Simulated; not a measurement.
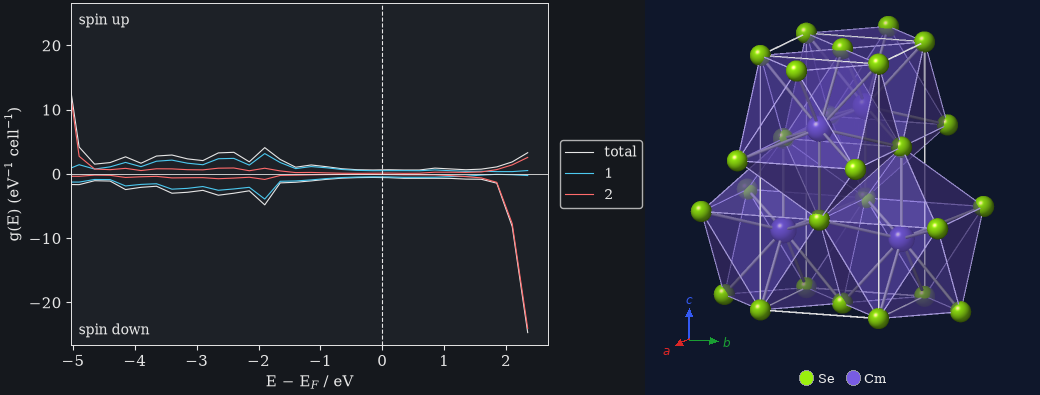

Density of states, beside the structure. Energies are counted from the Fermi level. The partial curves are projected on Löwdin-orthogonalised atomic shells. Spin-down states are drawn negative.

System: CmSe₂, space group P4/nmm (No. 129), 6 atoms in the cell.

DFT with PBE, PAW plane waves, Ueff = 3.73 eV on Cm f, spin-polarised, 6×6×3 k mesh.

Assign each number in the legend. The candidates: Cm, Se.

Answer. 1 is Se; 2 is Cm.

Metal or insulator, and how many states lie at the Fermi level?

Answer. It is a metal. The density of states at the Fermi level is about 1.2 per eV and cell (mean within 0.25 eV), or 0.2 per atom.

The run may have settled in a state above the lowest, so this need not be the ground state. The atoms aren't at rest in this cell (largest force 0.4 eV/Å), so the relaxed material can differ. Spin-orbit coupling is left out, which matters for Cm.

The run behind this (6 atoms in its input) took 67 s (wall time) on one thread (processor not recorded). The program was a development build.
